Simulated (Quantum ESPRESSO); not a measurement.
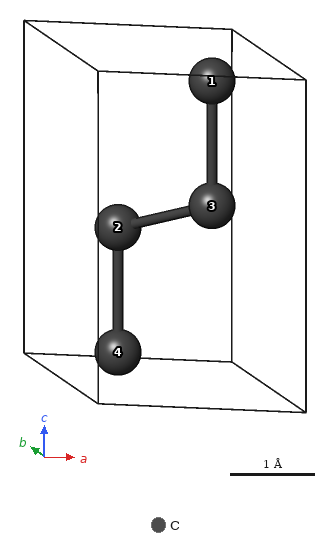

*The input geometry (ball-and-stick view of the cell of the calculation, seen slightly off an axis; atoms are numbered from 1 in the order of the input).*

Near neighbours in the crystal (not all of them lie inside the picture): C has 4 C at 1.54 Å.

**C: single-point calculation (part 1 of 2)**

- system: C (P6₃/mmc, 4 atoms in the cell)
- method: Kohn-Sham DFT of a periodic cell, PBE, PseudoDojo 0.4 SR PBE stringent, no spin polarisation (Quantum ESPRESSO 7.5)

The structure derives from an entry of the Crystallography Open Database.

What the program printed:
```
This program is part of the open-source Quantum ESPRESSO suite
     for quantum simulation of materials; please cite
         "P. Giannozzi et al., J. Phys.:Condens. Matter 21 395502 (2009);
         "P. Giannozzi et al., J. Phys.:Condens. Matter 29 465901 (2017);
         "P. Giannozzi et al., J. Chem. Phys. 152 154105 (2020);
          URL
     in publications or presentations arising from this work. More details at

     Message from routine setup:
     using ibrav=0 with symmetry is DISCOURAGED, use correct ibrav instead

     G-vector sticks info
     --------------------
     sticks:   dense  smooth     PW     G-vecs:    dense   smooth      PW
     Sum         199     199     73                 3935     3935     785

     Using Slab Decomposition

     bravais-lattice index     =            0
     lattice parameter (alat)  =       4.7661  a.u.
     unit-cell volume          =     153.1093 (a.u.)^3
     number of atoms/cell      =            4
     number of atomic types    =            1
     number of electrons       =        16.00
     number of Kohn-Sham states=           14
     kinetic-energy cutoff     =      33.0000  Ry
     charge density cutoff     =     132.0000  Ry
     scf convergence threshold =      8.0E-10
     mixing beta               =       0.5000
     number of iterations used =            8  plain     mixing
     Exchange-correlation= PBE
                           (   1   4   3   4   0   0   0)

     celldm(1)=   4.766078  celldm(2)=   0.000000  celldm(3)=   0.000000
     celldm(4)=   0.000000  celldm(5)=   0.000000  celldm(6)=   0.000000

     crystal axes: (cart. coord. in units of alat)
               a(1) = (   1.000000   0.000000   0.000000 )
               a(2) = (  -0.500000   0.866025   0.000000 )
               a(3) = (   0.000000   0.000000   1.633004 )

     reciprocal axes: (cart. coord. in units 2 pi/alat)
               b(1) = (  1.000000  0.577350 -0.000000 )
               b(2) = (  0.000000  1.154701  0.000000 )
               b(3) = (  0.000000 -0.000000  0.612368 )

     PseudoPot. # 1 for C  read from file:
     C.upf
     Pseudo is Norm-conserving + core correction, Zval =  4.0
     Generated using ONCVPSP code by D. R. Hamann
     Using radial grid of 1248 points,  4 beta functions with:
                l(1) =   0
                l(2) =   0
                l(3) =   1
                l(4) =   1

     atomic species   valence    mass     pseudopotential
     C                 4.00    12.01100     C ( 1.00)

     24 Sym. Ops., with inversion, found (12 have fractional translation)

   Cartesian axes

     site n.     atom                  positions (alat units)
         1        C      tau(   1) = (   0.5000000   0.2886751   1.5309415  )
         2        C      tau(   2) = (  -0.0000000   0.5773503   0.7144394  )
         3        C      tau(   3) = (   0.5000000   0.2886751   0.9185649  )
         4        C      tau(   4) = (  -0.0000000   0.5773503   0.1020628  )

     number of k points=    76  Fermi-Dirac smearing, width (Ry)=  0.0073
                       cart. coord. in units 2pi/alat
        k(    1) = (   0.0000000   0.0000000   0.0000000), wk =   0.0019841
        k(    2) = (   0.0000000   0.0000000   0.0874812), wk =   0.0039683
        k(    3) = (   0.0000000   0.0000000   0.1749624), wk =   0.0039683
        k(    4) = (   0.0000000   0.0000000   0.2624435), wk =   0.0039683
        k(    5) = (   0.0000000   0.0962250   0.0000000), wk =   0.0119048
        k(    6) = (   0.0000000   0.0962250   0.0874812), wk =   0.0238095
        k(    7) = (   0.0000000   0.0962250   0.1749624), wk =   0.0238095
        k(    8) = (   0.0000000   0.0962250   0.2624435), wk =   0.0238095
        k(    9) = (   0.0000000   0.1924501   0.0000000), wk =   0.0119048
        k(   10) = (   0.0000000   0.1924501   0.0874812), wk =   0.0238095
        k(   11) = (   0.0000000   0.1924501   0.1749624), wk =   0.0238095
        k(   12) = (   0.0000000   0.1924501   0.2624435), wk =   0.0238095
        k(   13) = (   0.0000000   0.2886751   0.0000000), wk =   0.0119048
        k(   14) = (   0.0000000   0.2886751   0.0874812), wk =   0.0238095
        k(   15) = (   0.0000000   0.2886751   0.1749624), wk =   0.0238095
        k(   16) = (   0.0000000   0.2886751   0.2624435), wk =   0.0238095
        k(   17) = (   0.0000000   0.3849002   0.0000000), wk =   0.0119048
        k(   18) = (   0.0000000   0.3849002   0.0874812), wk =   0.0238095
        k(   19) = (   0.0000000   0.3849002   0.1749624), wk =   0.0238095
        k(   20) = (   0.0000000   0.3849002   0.2624435), wk =   0.0238095
        k(   21) = (   0.0000000   0.4811252   0.0000000), wk =   0.0119048
        k(   22) = (   0.0000000   0.4811252   0.0874812), wk =   0.0238095
        k(   23) = (   0.0000000   0.4811252   0.1749624), wk =   0.0238095
        k(   24) = (   0.0000000   0.4811252   0.2624435), wk =   0.0238095
        k(   25) = (   0.0000000  -0.5773503   0.0000000), wk =   0.0059524
        k(   26) = (   0.0000000  -0.5773503   0.0874812), wk =   0.0119048
        k(   27) = (   0.0000000  -0.5773503   0.1749624), wk =   0.0119048
        k(   28) = (   0.0000000  -0.5773503   0.2624435), wk =   0.0119048
        k(   29) = (   0.0833333   0.1443376   0.0000000), wk =   0.0119048
        k(   30) = (   0.0833333   0.1443376   0.0874812), wk =   0.0238095
        k(   31) = (   0.0833333   0.1443376   0.1749624), wk =   0.0238095
        k(   32) = (   0.0833333   0.1443376   0.2624435), wk =   0.0238095
        k(   33) = (   0.0833333   0.2405626   0.0000000), wk =   0.0238095
        k(   34) = (   0.0833333   0.2405626   0.0874812), wk =   0.0476190
        k(   35) = (   0.0833333   0.2405626   0.1749624), wk =   0.0476190
        k(   36) = (   0.0833333   0.2405626   0.2624435), wk =   0.0476190
        k(   37) = (   0.0833333   0.3367877   0.0000000), wk =   0.0238095
        k(   38) = (   0.0833333   0.3367877   0.0874812), wk =   0.0476190
        k(   39) = (   0.0833333   0.3367877   0.1749624), wk =   0.0476190
        k(   40) = (   0.0833333   0.3367877   0.2624435), wk =   0.0476190
        k(   41) = (   0.0833333   0.4330127   0.0000000), wk =   0.0238095
        k(   42) = (   0.0833333   0.4330127   0.0874812), wk =   0.0476190
        k(   43) = (   0.0833333   0.4330127   0.1749624), wk =   0.0476190
        k(   44) = (   0.0833333   0.4330127   0.2624435), wk =   0.0476190
        k(   45) = (   0.0833333   0.5292377   0.0000000), wk =   0.0238095
        k(   46) = (   0.0833333   0.5292377   0.0874812), wk =   0.0476190
        k(   47) = (   0.0833333   0.5292377   0.1749624), wk =   0.0476190
        k(   48) = (   0.0833333   0.5292377   0.2624435), wk =   0.0476190
        k(   49) = (   0.1666667   0.2886751   0.0000000), wk =   0.0119048
        k(   50) = (   0.1666667   0.2886751   0.0874812), wk =   0.0238095
        k(   51) = (   0.1666667   0.2886751   0.1749624), wk =   0.0238095
        k(   52) = (   0.1666667   0.2886751   0.2624435), wk =   0.0238095
        k(   53) = (   0.1666667   0.3849002   0.0000000), wk =   0.0238095
        k(   54) = (   0.1666667   0.3849002   0.0874812), wk =   0.0476190
        k(   55) = (   0.1666667   0.3849002   0.1749624), wk =   0.0476190
        k(   56) = (   0.1666667   0.3849002   0.2624435), wk =   0.0476190
        k(   57) = (   0.1666667   0.4811252   0.0000000), wk =   0.0238095
        k(   58) = (   0.1666667   0.4811252   0.0874812), wk =   0.0476190
        k(   59) = (   0.1666667   0.4811252   0.1749624), wk =   0.0476190
        k(   60) = (   0.1666667   0.4811252   0.2624435), wk =   0.0476190
        k(   61) = (   0.1666667   0.5773503   0.0000000), wk =   0.0119048
        k(   62) = (   0.1666667   0.5773503   0.0874812), wk =   0.0238095
        k(   63) = (   0.1666667   0.5773503   0.1749624), wk =   0.0238095
        k(   64) = (   0.1666667   0.5773503   0.2624435), wk =   0.0238095
        k(   65) = (   0.2500000   0.4330127   0.0000000), wk =   0.0119048
        k(   66) = (   0.2500000   0.4330127   0.0874812), wk =   0.0238095
        k(   67) = (   0.2500000   0.4330127   0.1749624), wk =   0.0238095
        k(   68) = (   0.2500000   0.4330127   0.2624435), wk =   0.0238095
        k(   69) = (   0.2500000   0.5292377   0.0000000), wk =   0.0238095
        k(   70) = (   0.2500000   0.5292377   0.0874812), wk =   0.0476190
        k(   71) = (   0.2500000   0.5292377   0.1749624), wk =   0.0476190
        k(   72) = (   0.2500000   0.5292377   0.2624435), wk =   0.0476190
        k(   73) = (   0.3333333   0.5773503   0.0000000), wk =   0.0039683
        k(   74) = (   0.3333333   0.5773503   0.0874812), wk =   0.0079365
        k(   75) = (   0.3333333   0.5773503   0.1749624), wk =   0.0079365
        k(   76) = (   0.3333333   0.5773503   0.2624435), wk =   0.0079365

     Dense  grid:     3935 G-vectors     FFT dimensions: (  18,  18,  30)

     Check: negative core charge=   -0.000001

     Initial potential from superposition of free atoms

     starting charge      15.9998, renormalised to      16.0000
     Starting wfcs are   16 randomized atomic wfcs

     Self-consistent Calculation

     iteration #  1     ecut=    33.00 Ry     beta= 0.50
     Davidson diagonalization with overlap
     ethr =  1.00E-02,  avg # of iterations =  3.0

     total energy              =     -47.76778595 Ry
     estimated scf accuracy    <       0.18847959 Ry

     iteration #  2     ecut=    33.00 Ry     beta= 0.50
     Davidson diagonalization with overlap
     ethr =  1.18E-03,  avg # of iterations =  1.2

     total energy              =     -47.76315569 Ry
     estimated scf accuracy    <       0.03241219 Ry

     iteration #  3     ecut=    33.00 Ry     beta= 0.50
     Davidson diagonalization with overlap
     ethr =  2.03E-04,  avg # of iterations =  2.2

     total energy              =     -47.76533331 Ry
     estimated scf accuracy    <       0.00032050 Ry

     iteration #  4     ecut=    33.00 Ry     beta= 0.50
     Davidson diagonalization with overlap
     c_bands:  1 eigenvalues not converged
     ethr =  2.00E-06,  avg # of iterations =  7.6

     total energy              =     -47.76539892 Ry
     estimated scf accuracy    <       0.00002252 Ry

     iteration #  5     ecut=    33.00 Ry     beta= 0.50
     Davidson diagonalization with overlap
     ethr =  1.41E-07,  avg # of iterations =  1.9

     total energy              =     -47.76540133 Ry
     estimated scf accuracy    <       0.00000070 Ry

     iteration #  6     ecut=    33.00 Ry     beta= 0.50
     Davidson diagonalization with overlap
     ethr =  4.38E-09,  avg # of iterations =  2.0

     total energy              =     -47.76540144 Ry
     estimated scf accuracy    <       0.00000002 Ry

     iteration #  7     ecut=    33.00 Ry     beta= 0.50
     Davidson diagonalization with overlap
     ethr =  1.19E-10,  avg # of iterations =  2.4

     total energy              =     -47.76540144 Ry
     estimated scf accuracy    <          1.1E-09 Ry

     iteration #  8     ecut=    33.00 Ry     beta= 0.50
     Davidson diagonalization with overlap
     ethr =  6.64E-12,  avg # of iterations =  2.3

     End of self-consistent calculation

          k = 0.0000 0.0000 0.0000 (   525 PWs)   bands (ev):

    -8.1823  -2.3250   0.0302  10.6524  10.6524  13.5491  13.9008  13.9008
    18.7073  18.7073  19.7650  21.4099  23.5615  23.5615

          k = 0.0000 0.0000 0.0875 (   500 PWs)   bands (ev):

    -8.0217  -3.2506   1.2450  10.8361  10.8361  12.5952  13.6746  13.6746
    19.0414  19.0414  20.3061  21.4561  23.3684  23.3684

          k = 0.0000 0.0000 0.1750 (   506 PWs)   bands (ev):

    -7.5982  -4.6672   3.3771  10.5790  11.1197  11.1197  13.0421  13.0421
    19.7430  19.7430  20.8952  21.4150  22.6307  22.6307

          k = 0.0000 0.0000 0.2624 (   494 PWs)   bands (ev):

    -6.8884  -5.9056   5.7830   8.3058  11.6559  11.6559  12.3454  12.3454
    20.6845  20.6845  21.2842  21.4023  21.6810  21.6810

          k = 0.0000 0.0962 0.0000 (   503 PWs)   bands (ev):

    -7.9949  -2.1498   0.2107   9.8101  10.3466  13.2067  13.2991  13.6037
    18.8704  19.1965  20.1494  22.0006  23.7809  24.2185

          k = 0.0000 0.0962 0.0875 (   504 PWs)   bands (ev):

    -7.8552  -3.1115   1.4115   9.9244  10.4593  12.4262  13.0052  13.3430
    19.0341  19.5048  20.5142  22.0210  23.4974  23.9119

          k = 0.0000 0.0962 0.1750 (   499 PWs)   bands (ev):

    -7.4248  -4.5120   3.5200  10.2655  10.6127  10.7834  12.3077  12.7453
    19.6752  20.2449  21.1447  21.9898  22.7969  23.1939

          k = 0.0000 0.0962 0.2624 (   493 PWs)   bands (ev):

    -6.7168  -5.7408   5.8934   8.3468  10.8471  11.3270  11.5119  12.0211
    20.5323  21.2089  21.2809  21.9495  22.1375  22.2273

          k = 0.0000 0.1925 0.0000 (   497 PWs)   bands (ev):

    -7.4816  -1.6841   0.6696   7.7536   9.5349  11.5871  12.5338  12.8698
    18.8456  20.2444  20.7642  23.3940  24.0206  25.6567

          k = 0.0000 0.1925 0.0875 (   494 PWs)   bands (ev):

    -7.3399  -2.6315   1.8527   7.8735   9.6646  11.1328  12.2005  12.6422
    18.8756  20.5957  20.9416  23.1794  24.0066  25.3787

          k = 0.0000 0.1925 0.1750 (   501 PWs)   bands (ev):

    -6.9222  -4.0272   3.8931   8.2327   9.9698  10.0283  11.0856  12.0048
    19.2654  21.1257  21.4026  22.7959  23.8535  24.5868

          k = 0.0000 0.1925 0.2624 (   492 PWs)   bands (ev):

    -6.2189  -5.2435   6.1442   8.2480   8.9999   9.8713  10.5450  11.2481
    20.0116  20.8003  22.4745  22.9442  23.4714  23.5834

          k = 0.0000 0.2887 0.0000 (   482 PWs)   bands (ev):

    -6.6397  -0.9082   1.3706   5.3862   8.6954   9.5290  11.4169  12.1471
    18.6446  21.2862  21.4065  23.9785  24.2867  27.5192

          k = 0.0000 0.2887 0.0875 (   489 PWs)   bands (ev):

    -6.5053  -1.8404   2.4782   5.5453   8.7956   9.0029  11.3805  11.8580
    18.6471  21.1912  21.6688  23.0927  25.2435  27.1871

          k = 0.0000 0.2887 0.1750 (   490 PWs)   bands (ev):

    -6.0790  -3.2152   4.2966   6.1041   8.0027   9.1378  10.7537  11.1990
    18.8557  20.8772  22.5398  22.6343  25.3843  26.3585

          k = 0.0000 0.2887 0.2624 (   496 PWs)   bands (ev):

    -5.3829  -4.4224   5.7816   6.7719   7.5409   9.2402   9.6998  10.4050
    19.4560  20.2437  22.9895  23.8889  24.1942  25.2035

          k = 0.0000 0.3849 0.0000 (   488 PWs)   bands (ev):

    -5.4931   0.1501   1.7629   3.5232   7.3202   7.9504   9.9839  11.4602
    18.3529  21.8798  21.9686  23.1568  24.5384  29.3222

          k = 0.0000 0.3849 0.0875 (   487 PWs)   bands (ev):

    -5.3554  -0.7674   2.3779   4.1591   6.7833   8.0669  10.2700  11.1905
    18.4165  21.4851  22.3010  22.3102  25.7669  27.6526

          k = 0.0000 0.3849 0.1750 (   489 PWs)   bands (ev):

    -4.9303  -2.1054   3.0207   5.4149   6.1123   8.4250  10.3133  10.5312
    18.5852  20.7602  21.5612  23.4949  25.4359  27.4471

          k = 0.0000 0.3849 0.2624 (   492 PWs)   bands (ev):

    -4.2418  -3.2909   3.7266   4.6118   7.7975   8.9994   9.4242   9.7257
    19.0934  19.9037  21.9520  23.3995  25.0077  26.5888

          k = 0.0000 0.4811 0.0000 (   484 PWs)   bands (ev):

    -4.0782   0.2128   1.4606   3.9213   5.2888   7.4884   8.5918  11.0768
    18.1400  22.1450  22.3554  22.4361  24.9982  28.1205

          k = 0.0000 0.4811 0.0875 (   487 PWs)   bands (ev):
```

The PBE single point behind this (4 atoms in its input) took 6.9 s (wall time) on one thread of Arm Neoverse V1. Command: `OMP_NUM_THREADS=1 pw.x -in pw.in > pw.out`. The host was shared with other jobs.
